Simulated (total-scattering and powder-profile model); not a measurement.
# How small crystallites broaden the lines of ZnIn₂S₄

ZnIn₂S₄ (space group P3m1, No. 156), a = 3.924 Å and c = 12.664 Å (computed by DFT). The lines were simulated for Cu Kα₁ and Kα₂ radiation with everything equal but the crystallites: large ones, ones of 30 nm and 8 nm, and ones with a microstrain of 0.2 %. The left panel shows the shape that the simulation gives one line, without its neighbours; the right one shows the widths of all lines. All widths are those of the Kα₁ line alone; the Kα₂ line beside it widens the peak that is measured.

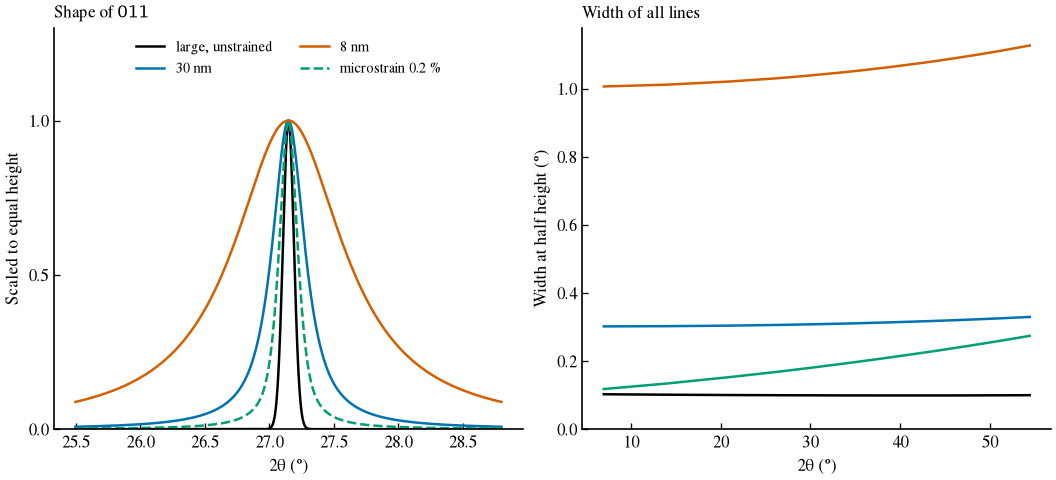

(011) at 27.1° is 0.100° wide for large, unstrained crystallites, which is the instrument's share, and 1.032° for crystallites of 8 nm. Scherrer's formula D = 0.9λ/(β cos θ), with the difference of 0.932° as β, gives 8.8 nm against the 8 nm put in; the two widths don't simply add, since the instrument's part is Gaussian and that of the size Lorentzian. Microstrain, a spread of the lattice constants, broadens lines by 4ε tan θ and so acts most at high angles (0.118° to 0.274° wide over this range at 0.2 %), while the size broadens them by 1/cos θ, nearly evenly at low angles. That difference tells the two apart. Whether ZnIn₂S₄ takes this structure at room conditions isn't tested here.
